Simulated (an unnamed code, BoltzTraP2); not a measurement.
# NaCoO2: band edges, effective masses and transport

How do electrons and holes move in NaCoO2? Find the band edges, their curvature and the transport coefficients against doping.

Calculated with the unnamed code; DFT PBEsol, scalar-relativistic, plane waves, PAW.

## 1. The structure

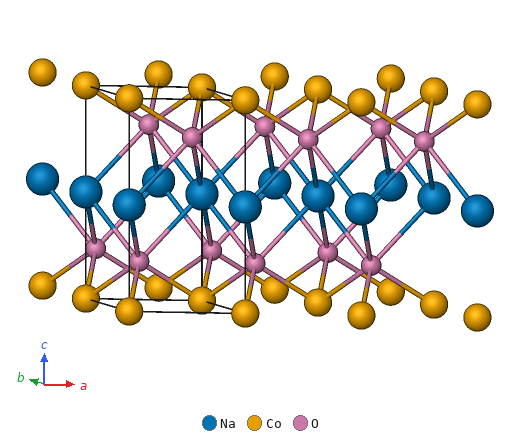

Start, viewed slightly off an axis; sodium blue, cobalt orange, oxygen pink. 3×2×1 cells are drawn. Bonds to atoms that aren't drawn are left out. Some periodic images of atoms are drawn too.

Coordinates:

```cif
data_structure
_symmetry_space_group_name_H-M 'P 1'
_symmetry_Int_Tables_number 1
_cell_length_a 3.0097
_cell_length_b 3.0097
_cell_length_c 5.5083
_cell_angle_alpha 90.000
_cell_angle_beta 90.000
_cell_angle_gamma 120.000
_cell_volume 43.21
loop_
_atom_site_label
_atom_site_type_symbol
_atom_site_fract_x
_atom_site_fract_y
_atom_site_fract_z
_atom_site_occupancy
Na1 Na 0.00000 0.00000 0.50000 1
Co2 Co 0.00000 0.00000 0.00000 1
O3 O 0.33333 0.66667 0.19751 1
O4 O 0.66667 0.33333 0.80249 1
```

## 2. A first look on a coarse mesh

A cheap first run: it tells metal from semiconductor and sets the mesh and the occupations of what follows.

Input file input.yaml:

```yaml
crystal:
  lattice:
    - [3.009727, 0.0, 0.0]
    - [-1.504864, 2.6065, 0.0]
    - [0.0, 0.0, 5.508271]
  atoms:
    - { symbol: Na, position: [0.0, 0.0, 0.5] }
    - { symbol: Co, position: [0.0, 0.0, 0.0] }
    - { symbol: O, position: [0.333333, 0.666667, 0.197512] }
    - { symbol: O, position: [0.666667, 0.333333, 0.802488] }
kpoints:
  mp_grid: { grid: [9, 9, 4] }
hamiltonian:
  xc: pbesol
scf:
  occupations: { method: gaussian, width: 0.1 }
output:
  forces: true
  stress: true
  eigenvalues: true
```

Started as:

```bash
dft run input.yaml --threads 2 --pin off --max-ram 5120MiB --backend cpu --events-out ev --progress --plain --runs-dir out
```

Numbers of over 12 decimals in the logs are rounded to 6 here.

The program printed:

```text
Warning: the atoms were moved onto the symmetric positions of the space group found under crystal.symmetry.tolerance 1.0e-5 (fractional; no operation is sought that the atoms, as they stand in a round, miss by more than twice it, and no atom is moved by as much as it), and the run uses the moved positions. Before a round's move an operation carried an atom to 3.01e-6 Å from where it should land, the largest such dist [...]
Engine: dft, x86_64-unknown-linux-gnu
Pseudopotentials: kind: paw
Pseudopotential: Na, paw, valence charge 9, recommended cutoff 420 eV (normal), Na.paw
Pseudopotential: Co, paw, valence charge 17, recommended cutoff 420 eV (normal), Co.paw
Pseudopotential: O, paw, valence charge 6, recommended cutoff 420 eV (normal), O.paw
Functional definition: PBEsol
  exchange = pbesol_x
  correlation = pbesol_c
Crystal: 4 atoms, lattice volume = 43.212 Å³
Basis set: ecut = 420 eV, 823 PW (Γ), exchange–correlation on 48×48×80 points (8 copies of the dense FFT grid, shifted against one another)
Bands: 23, of which v1, the nominal top of the filled ones, is band 19 counted from 1 (18 counted from 0)
Symmetry: 12 space group operations
Space group: P-3m1 (ITA 164), of the structure as read, at distance tolerance 3.5e-5 Å
k-points: 43 of 324
Non-local potential: Na, projectors of the file, l = 0: 3, l = 1: 2, l = 2: 1
Non-local potential: Co, projectors of the file, l = 0: 3, l = 1: 2, l = 2: 3, l = 3: 1
Non-local potential: O, projectors of the file, l = 0: 2, l = 1: 2, l = 2: 1
PAW form: soft (Blöchl's): semilocal exchange-correlation on the pseudo side does not see the compensation charge
PAW frozen core: Na, regenerated for the run's functional, and the local potential with it (the file was generated under x = pbe(κ = 0.804, μ = 0.219515), c = pbe(β = 0.066725))
PAW frozen core: Co, regenerated for the run's functional, and the local potential with it (the file was generated under x = pbe(κ = 0.804, μ = 0.219515), c = pbe(β = 0.066725))
PAW frozen core: O, regenerated for the run's functional, and the local potential with it (the file was generated under x = pbe(κ = 0.804, μ = 0.219515), c = pbe(β = 0.066725))
PAW one-centre angular grid: Na, 110 points (default); XC on 64 Gauss nodes
PAW one-centre angular grid: Co, 590 points (default); XC on 64 Gauss nodes
PAW one-centre angular grid: O, 110 points (default); XC on 64 Gauss nodes
Initial density: superposition of atomic densities (neutral atoms: chi_scale 0, normalization atom), corrected by the library's trained network
Initial wavefunctions: pseudopotential atomic-orbital guess
Functional: x = pbesol(κ = 0.804, μ = 0.123457), c = pbesol(β = 0.046)
SCF iter   1: F=—  HF=-7690.166020 eV  |F-HF|=—  |Δ(HF+E_count)|=         —  Δρ=1.61e-2  dr2=8.80e-2  ethr=1.77e-3  ⟨swp⟩=5.4  Hψ=3608  notcnv=0
preconditioner: auto → Resta (q_TF=auto, 2.670 Å⁻¹)  ε∞=5.9  [insulator: Δε(μ)=0.728 eV  Ē_g=13.564 eV  σ=0.100 eV  W_gap=1.00  n_scr=22 (ndim 8)  ℏωp=29.9 eV  f_vac=0.094  D(μ)=0.00/eV (n_scr^D=0)  ε∞_Penn≈5.9]
SCF iter   2: F=—  HF=-7690.149170 eV  |F-HF|=—  |Δ(HF+E_count)|=   1.68e-2  Δρ=1.31e-2  dr2=5.48e-2  ethr=2.31e-4  ⟨swp⟩=2.0  Hψ=1923  notcnv=0
SCF iter   3: F=—  HF=-7690.146233 eV  |F-HF|=—  |Δ(HF+E_count)|=   2.94e-3  Δρ=7.49e-3  dr2=1.86e-2  ethr=1.44e-4  ⟨swp⟩=2.0  Hψ=1206  notcnv=0
SCF iter   4: F=—  HF=-7690.144115 eV  |F-HF|=—  |Δ(HF+E_count)|=   2.12e-3  Δρ=2.23e-3  dr2=1.88e-3  ethr=4.90e-5  ⟨swp⟩=1.0  Hψ=1238  notcnv=0
SCF iter   5: F=—  HF=-7690.143930 eV  |F-HF|=—  |Δ(HF+E_count)|=   1.85e-4  Δρ=1.15e-3  dr2=4.54e-4  ethr=4.94e-6  ⟨swp⟩=1.1  Hψ=1050  notcnv=0
SCF iter   6: F=—  HF=-7690.143905 eV  |F-HF|=—  |Δ(HF+E_count)|=   2.48e-5  Δρ=3.83e-4  dr2=4.76e-5  ethr=1.19e-6  ⟨swp⟩=2.5  Hψ=1382  notcnv=0
SCF iter   7: F=—  HF=-7690.143849 eV  |F-HF|=—  |Δ(HF+E_count)|=   5.61e-5  Δρ=1.07e-4  dr2=3.06e-6  ethr=1.25e-7  ⟨swp⟩=2.6  Hψ=1600  notcnv=0
SCF iter   8: F=—  HF=-7690.143849 eV  |F-HF|=—  |Δ(HF+E_count)|=   2.86e-8  Δρ=7.49e-5  dr2=1.97e-6  ethr=8.05e-9  ⟨swp⟩=1.0  Hψ=1015  notcnv=0
SCF iter   9: F=-7690.143849 eV  HF=-7690.143849 eV  |F-HF|=3.69e-8  |Δ(HF+E_count)|=   1.04e-7  Δρ=1.13e-5  dr2=5.55e-8  ethr=2.63e-10  ⟨swp⟩=3.9  Hψ=3959  notcnv=0
SCF 1 converged in 9 iterations: F = -7690.143849 eV  dr2 = 5.55e-8
  greatest PAW one-centre occupation: 1.000 electrons in one spin orbital (limit 2), on the Co atom at site 1 (counted from 0), in its partial waves of l = 1
SCF converged after 9 iterations
Free energy (F): -7690.143849 eV
Harris-Foulkes:  -7690.143849 eV  (|F-HF|=3.69e-8)
Internal energy: -7690.143849 eV  (E = F + TS)
E sigma→0 (E₀):  -7690.143849 eV
Fermi energy:    8.849856 eV
--- Per-component energies (eV) ---
  E_band       = -572.083538
  E_kinetic    = 911.519284
  E_local      = -5680.887937  (includes V_loc(G=0)·N_el)
  E_nonlocal   = 669.022063
  E_hartree    = 2277.044346
  E_xc         = -338.499674
  E_vxc        = -436.722971  (∫ρ·V_xc dr)
  E_paw        = -2036.255312  (= ΣΔE_a)
  E_vpaw       = -589.115764  (= ΣTr[D̂ρ^β])
  E_aug_tail   = 0.005056  (compensation charges beyond the density's cutoff)
  E_ewald      = -3492.405364
  E_core_change = 0.313689  (= ΣΔE_core)
  E_smearing   = -0.000000  (= −TS)
  E_closure    = -0.000000  (closes the sum)
  Σ components = -7690.143849   (vs F -7690.143849, Δ=0.00e0)
--- Forces (eV/Å), atoms counted from 1 ---
  atom   1  Na     0.00000000     0.00000000     0.00000000
  atom   2  Co     0.00000000     0.00000000     0.00000000
  atom   3  O     -0.00000000    -0.00000000    -1.84330302
  atom   4  O      0.00000000     0.00000000     1.84330302
  max |Σ_I F_I| component: 2.22e-16 eV/Å
--- Stress (GPa, compression-positive) ---
      -21.761907      -0.000000      -0.000000
       -0.000000     -21.761907      -0.000000
       -0.000000      -0.000000     -19.018605
  P = ⅓ Tr σ = -20.8475 GPa (-208.475 kbar)
--- Band table (eV; the first three rows and the last of 43) ---
  k-point 0: bands = [... 15 lower, 6.7554, 7.6530, 7.6530, 8.1445, 10.0381, 10.0381, 11.6359, 15.9123]
  k-point 1: bands = [... 15 lower, 6.7322, 7.6539, 7.6539, 8.2368, 10.0562, 10.0562, 12.3264, 15.2933]
  k-point 2: bands = [... 15 lower, 6.7086, 7.6547, 7.6547, 8.2938, 10.0736, 10.0736, 13.5265, 14.1622]
  k-point 42: bands = [... 15 lower, 5.0200, 7.8710, 8.3411, 8.3411, 9.6456, 9.6456, 17.2264, 17.2264]
```

It took 2.1 s on 2 threads of Intel Xeon Platinum 8488C (Sapphire Rapids), shared host; peak memory 0.4 GiB; 2.6 s of CPU time.

This run has no spin polarisation, although Co can carry a moment.

Numbers from this step:

| Quantity | Value |
| --- | --- |
| free energy | -7690.1438 eV |
| pressure | -20.85 GPa |
| energy per atom | -1922.5360 eV |
| volume per atom | 10.80 Å³ |
| VBM k | 0.1111, 0.1111, -0.5 |
| CBM k | 0, 0.2222, 0.25 |
| gap on the ground-state mesh | 0.7307 eV |
| direct gap on the ground-state mesh | 0.7514 eV |

Force by atom:

| atom | x (eV/Å) | y (eV/Å) | z (eV/Å) | size |
| --- | --- | --- | --- | --- |
| Na1 | 0.00 | 0.00 | 0.00 | 0.00 |
| Co2 | 0.00 | 0.00 | 0.00 | 0.00 |
| O3 | 0.00 | 0.00 | -1.84 | 1.84 |
| O4 | 0.00 | 0.00 | 1.84 | 1.84 |

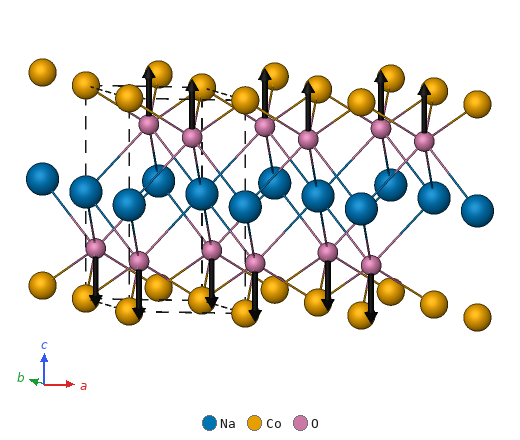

Force as arrows, the longest 1.84 eV/Å. Bonds to atoms that aren't drawn are left out. 3×2×1 cells are drawn. Some periodic images of atoms are drawn too.

The cell starts stretched (-20.8 GPa), and the mesh shows a gap of 0.73 eV.

## 3. Rough relaxation

The start is far from rest, so a rough relaxation on the coarse mesh comes first.

Edit input.yaml of step 2 so:

```diff
@@ -20 +20,6 @@
   eigenvalues: true
+relax:
+  adjacent_minimum: "off"
+  f_tol: 0.05
+  max_steps: 80
+  cell: { stress_tol: 0.5 }
```

The program printed:

```text
[...]
Crystal: 4 atoms, lattice volume = 43.212 Å³
Basis set: ecut = 420 eV, 823 PW (Γ), exchange–correlation on 48×48×80 points (8 copies of the dense FFT grid, shifted against one another)
Bands: 23, of which v1, the nominal top of the filled ones, is band 19 counted from 1 (18 counted from 0)
Symmetry: 12 space group operations
[...]
k-points: 43 of 324
[...]
SCF iter   1: F=—  HF=-7690.166020 eV  |F-HF|=—  |Δ(HF+E_count)|=         —  Δρ=1.61e-2  dr2=8.80e-2  ethr=1.77e-3  ⟨swp⟩=5.4  Hψ=3608  notcnv=0
[...]
SCF iter   9: F=-7690.143849 eV  HF=-7690.143849 eV  |F-HF|=3.69e-8  |Δ(HF+E_count)|=   1.04e-7  Δρ=1.12e-5  dr2=5.55e-8  ethr=2.63e-10  ⟨swp⟩=3.9  Hψ=3970  notcnv=0
SCF 1 converged in 9 iterations: F = -7690.143849 eV  dr2 = 5.55e-8
[...]
relax step   1: F+E_penalty+E_count = -7690.14384886 eV  Δ(F+E_penalty+E_count) = +0.000e0 eV  max|allowed force component| = 1.843e0 eV/Å  Δτ_max = 0.0000 Å  P = -20.847 GPa  Ω = 43.212 Å³  (9 SCF iters, dr2 threshold 1.00e-7 eV, accepted)
Crystal: 4 atoms, lattice volume = 40.398 Å³
Basis set: ecut = 420 eV, 799 PW (Γ), exchange–correlation on 48×48×80 points (8 copies of the dense FFT grid, shifted against one another)
[...]
iter 1 solved again at ethr=7.86e-5 eV; its pass at ethr=3.10e-3 eV (dr2=2.99e-2 eV) is discarded
[...]
SCF iter   7: F=-7690.569367 eV  HF=-7690.569367 eV  |F-HF|=1.06e-8  |Δ(HF+E_count)|=   5.89e-7  Δρ=1.92e-5  dr2=5.10e-8  ethr=1.05e-9  ⟨swp⟩=5.1  Hψ=4021  notcnv=0
SCF 2 converged in 7 iterations: F = -7690.569367 eV  dr2 = 5.10e-8
relax step   2: F+E_penalty+E_count = -7690.56936676 eV  Δ(F+E_penalty+E_count) = -4.255e-1 eV  max|allowed force component| = 9.982e-1 eV/Å  Δτ_max = 0.0400 Å  P = -11.954 GPa  Ω = 40.398 Å³  energy of the carried Pulay correction = +1.147e-2 eV  (7 SCF iters, dr2 threshold 4.00e-7 eV, accepted)
Crystal: 4 atoms, lattice volume = 37.134 Å³
Basis set: ecut = 420 eV, 725 PW (Γ), exchange–correlation on 48×48×80 points (8 copies of the dense FFT grid, shifted against one another)
[...]
SCF iter   7: F=-7690.695578 eV  HF=-7690.695578 eV  |F-HF|=6.13e-8  |Δ(HF+E_count)|=   3.01e-7  Δρ=2.57e-5  dr2=9.42e-8  ethr=1.05e-9  ⟨swp⟩=3.2  Hψ=4119  notcnv=0
SCF 3 converged in 7 iterations: F = -7690.695578 eV  dr2 = 9.42e-8
relax step   3: F+E_penalty+E_count = -7690.69557766 eV  Δ(F+E_penalty+E_count) = -1.262e-1 eV  max|allowed force component| = 4.622e-1 eV/Å  Δτ_max = 0.0450 Å  P = +5.188 GPa  Ω = 37.134 Å³  energy of the carried Pulay correction = +2.579e-2 eV  (7 SCF iters, dr2 threshold 4.00e-7 eV, accepted)
[...]
relax step   4: F+E_penalty+E_count = -7690.71167667 eV  Δ(F+E_penalty+E_count) = -1.610e-2 eV  max|allowed force component| = 3.917e-2 eV/Å  Δτ_max = 0.0175 Å  P = -0.074 GPa  Ω = 37.841 Å³  energy of the carried Pulay correction = +2.259e-2 eV  (6 SCF iters, dr2 threshold 4.00e-7 eV, accepted)
[...]
relax step   5: F+E_penalty+E_count = -7690.71229532 eV  Δ(F+E_penalty+E_count) = -6.186e-4 eV  max|allowed force component| = 4.686e-3 eV/Å  Δτ_max = 0.0024 Å  P = +0.089 GPa  Ω = 37.855 Å³  energy of the carried Pulay correction = +2.253e-2 eV  (5 SCF iters, dr2 threshold 4.00e-7 eV, accepted)
[...]
relax step   6: F+E_penalty+E_count = -7690.70009437 eV  Δ(F+E_penalty+E_count) = +1.220e-2 eV  max|allowed force component| = 3.490e-3 eV/Å  Δτ_max = 0.0000 Å  P = -0.454 GPa  Ω = 37.855 Å³  stress off target by 5.39e-1 GPa  SCF on the basis re-selected at this cell (its energy is not comparable with the rows above)  (6 SCF iters)
[...]
relax step   7: F+E_penalty+E_count = -7690.70082382 eV  Δ(F+E_penalty+E_count) = -7.294e-4 eV  max|allowed force component| = 5.995e-3 eV/Å  Δτ_max = 0.0016 Å  P = +0.036 GPa  Ω = 37.734 Å³  energy of the carried Pulay correction = +5.720e-4 eV  (4 SCF iters, dr2 threshold 4.00e-7 eV, accepted)
[...]
SCF iter   5: F=-7690.700112 eV  HF=-7690.700112 eV  |F-HF|=8.37e-11  |Δ(HF+E_count)|=   1.44e-8  Δρ=1.15e-6  dr2=1.55e-10  ethr=1.05e-11  ⟨swp⟩=4.0  Hψ=4138  notcnv=0
SCF 8 converged in 5 iterations: F = -7690.700112 eV  dr2 = 1.55e-10
relax step   8: F+E_penalty+E_count = -7690.70011182 eV  Δ(F+E_penalty+E_count) = +7.120e-4 eV  max|allowed force component| = 5.663e-3 eV/Å  Δτ_max = 0.0000 Å  P = +0.018 GPa  Ω = 37.734 Å³  stress off target by 2.86e-2 GPa  SCF on the basis re-selected at this cell (its energy is not comparable with the rows above)  (5 SCF iters)
[...]
SCF converged after 5 iterations
Free energy (F): -7690.700112 eV
[...]
Internal energy: -7690.700112 eV  (E = F + TS)
E sigma→0 (E₀):  -7690.700112 eV
Fermi energy:    11.415789 eV
[...]
--- Forces (eV/Å), atoms counted from 1 ---
  atom   1  Na     0.00000000    -0.00000000     0.00000000
  atom   2  Co     0.00000000     0.00000000     0.00000000
  atom   3  O     -0.00000000    -0.00000000    -0.00566318
  atom   4  O      0.00000000     0.00000000     0.00566318
  max |Σ_I F_I| component: 1.85e-17 eV/Å
--- Stress (GPa, compression-positive) ---
        0.028594      -0.000000      -0.000000
        0.000000       0.028594      -0.000000
        0.000000      -0.000000      -0.002795
  P = ⅓ Tr σ = 0.0181 GPa (0.181 kbar)
--- Band table (eV; the first three rows and the last of 43) ---
  k-point 0: bands = [... 15 lower, 8.6901, 9.7462, 9.7462, 10.5509, 12.9857, 12.9857, 14.2589, 18.9123]
  k-point 1: bands = [... 15 lower, 8.6683, 9.7475, 9.7475, 10.7026, 13.0040, 13.0040, 14.9040, 18.5302]
  k-point 2: bands = [... 15 lower, 8.6476, 9.7489, 9.7489, 10.8013, 13.0225, 13.0225, 15.8100, 17.7598]
  k-point 42: bands = [... 15 lower, 6.6823, 9.9904, 10.6764, 10.6764, 12.4221, 12.4221, 19.4001, 19.4001]
--- Relaxed structure (6 steps of the walk, 6 accepted, 2 SCFs on fresh bases) ---
  F+E_penalty+E_count = -7690.70011182 eV   max|allowed force component| = 5.663e-3 eV/Å   (the final SCF, on the basis selected at the relaxed cell)
  cell:  # Å, volume = 37.7342 Å³
    - [2.859991, 2.7431339151589663e-7, 0]
    - [-1.429996, 2.476825, 0]
    - [0, 0, 5.326910]
  atoms:
    - { symbol: Na, position: [0, 0, 0.5] }
    - { symbol: Co, position: [0, 0, 0] }
    - { symbol: O, position: [0.333333, 0.666667, 0.185137] }
    - { symbol: O, position: [0.666667, 0.333333, 0.814863] }
```

It took 8.8 s on 2 threads; peak memory 0.42 GiB.

The steps of the relaxation:

| step | energy less that of the first step (eV) | largest force component (eV/Å) | pressure (GPa) | volume (Å³) |
| --- | --- | --- | --- | --- |
| 1 | 0.0000 | 1.8433 | -20.85 | 43.21 |
| 2 | -0.4255 | 0.9982 | -11.95 | 40.40 |
| 3 | -0.5517 | 0.4622 | 5.19 | 37.13 |
| 4 | -0.5678 | 0.0392 | -0.07 | 37.84 |
| 5 | -0.5684 | 0.0047 | 0.09 | 37.85 |
| 6* | -0.5562 | 0.0035 | -0.45 | 37.85 |
| 7 | -0.5570 | 0.0060 | 0.04 | 37.73 |
| 8* | -0.5563 | 0.0057 | 0.02 | 37.73 |

Relaxation steps marked * repeat the geometry before them on a plane-wave basis chosen anew for their cell, so energy and pressure can jump there.

The run keeps the 12 symmetry operations that it works with, so distortions that break them were not tested.

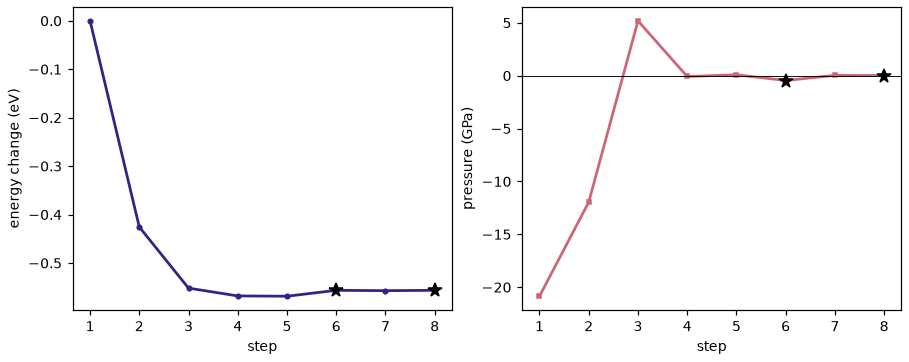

Energy and pressure along the relaxation. Stars mark steps on a basis chosen anew.

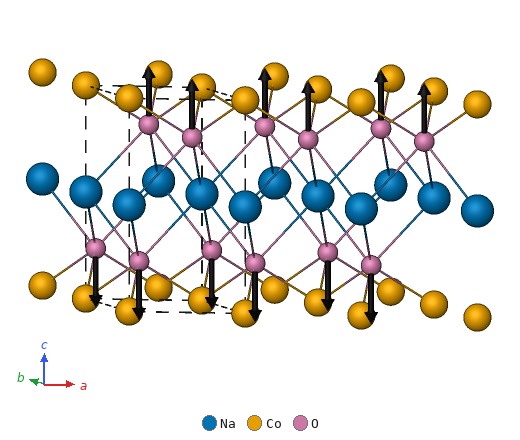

Displacements in the relaxation, exaggerated, measured against the changing cell; the longest in the cell stands for 0.07 Å. Bonds to atoms that aren't drawn are left out. 3×2×1 cells are drawn. Some periodic images of atoms are drawn too.

| conventional cell, symmetrised | before | after | change |
| --- | --- | --- | --- |
| a (Å) | 3.010 | 2.860 | -5.0 % |
| b (Å) | 3.010 | 2.860 | -5.0 % |
| c (Å) | 5.508 | 5.327 | -3.3 % |
| volume (Å³/atom) | 10.80 | 9.43 | -12.7 % |

The atoms that moved most (Å, as changes of fractional coordinates times the final cell):

| atom | dx | dy | dz | length |
| --- | --- | --- | --- | --- |
| O3 | 0.000 | 0.000 | -0.066 | 0.066 |
| O4 | 0.000 | 0.000 | 0.066 | 0.066 |

The relaxed structure:

```xyz
4
Lattice="2.8600 0.0000 0.0000 -1.4300 2.4768 0.0000 0.0000 0.0000 5.3269" Properties=species:S:1:pos:R:3 pbc="T T T"
Na    0.0000    0.0000    2.6635
Co    0.0000    0.0000    0.0000
O     0.0000    1.6512    0.9862
O     1.4300    0.8256    4.3407
```

This step gave:

```
free energy                         : -7690.7001 eV
pressure                            : 0.01813 GPa
energy per atom                     : -1922.6750 eV
volume per atom                     : 9.434 Å³
gap on the ground-state mesh        : 1.004 eV
direct gap on the ground-state mesh : 1.052 eV
```

The relaxation ends with a largest force component of 0.0057 eV/Å and a pressure of 0.02 GPa.

(Part 1 of 4 ends here.)

[Launcher and loader lines and one remark on files are left out of these logs.]

[Logs are printed without paths, hosts, clocks, repeated set-up lines and the standing remarks that a program may print on its own settings, such as how far it seeks lower states.]

[Hosts, paths, dates, database ids (printed as entryN), source tags and the programs' standing remarks are cut or masked in the printed files.]
